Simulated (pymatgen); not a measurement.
# Reading strain from powder lines: Li₂VPO₄F

Li₂VPO₄F in the triclinic space group P1, a = 5.423 Å, b = 5.438 Å, c = 7.448 Å, α = 106.9°, β = 106.8° and γ = 95.3° (computed by DFT). Kinematic patterns for Cu Kα₁ radiation (1.5406 Å), computed for this cell and for copies with all axes scaled by +1.0 % and +2.0 %.

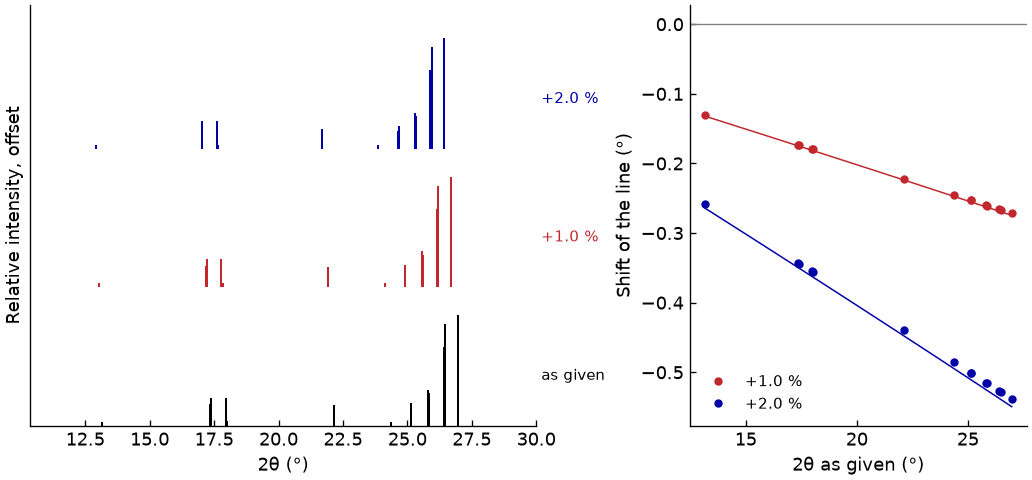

When every axis grows by 2.0 %, (001) at 13.16° moves by −0.26° and (110) at 26.97° by −0.54°. Differentiating Bragg's law gives Δ(2θ) = −2 tan θ · Δd/d (the curves on the right), so the same strain shifts lines at high angles most. That's why lattice constants are best taken from them. The structure is taken as given: this run doesn't tell whether it is the form that the compound takes at room conditions.

Run times and hardware (pymatgen, X-ray powder pattern, Li2VPO4F): 3 runs, 1.2 s each, on 1 thread of Arm Neoverse V2, shared host.
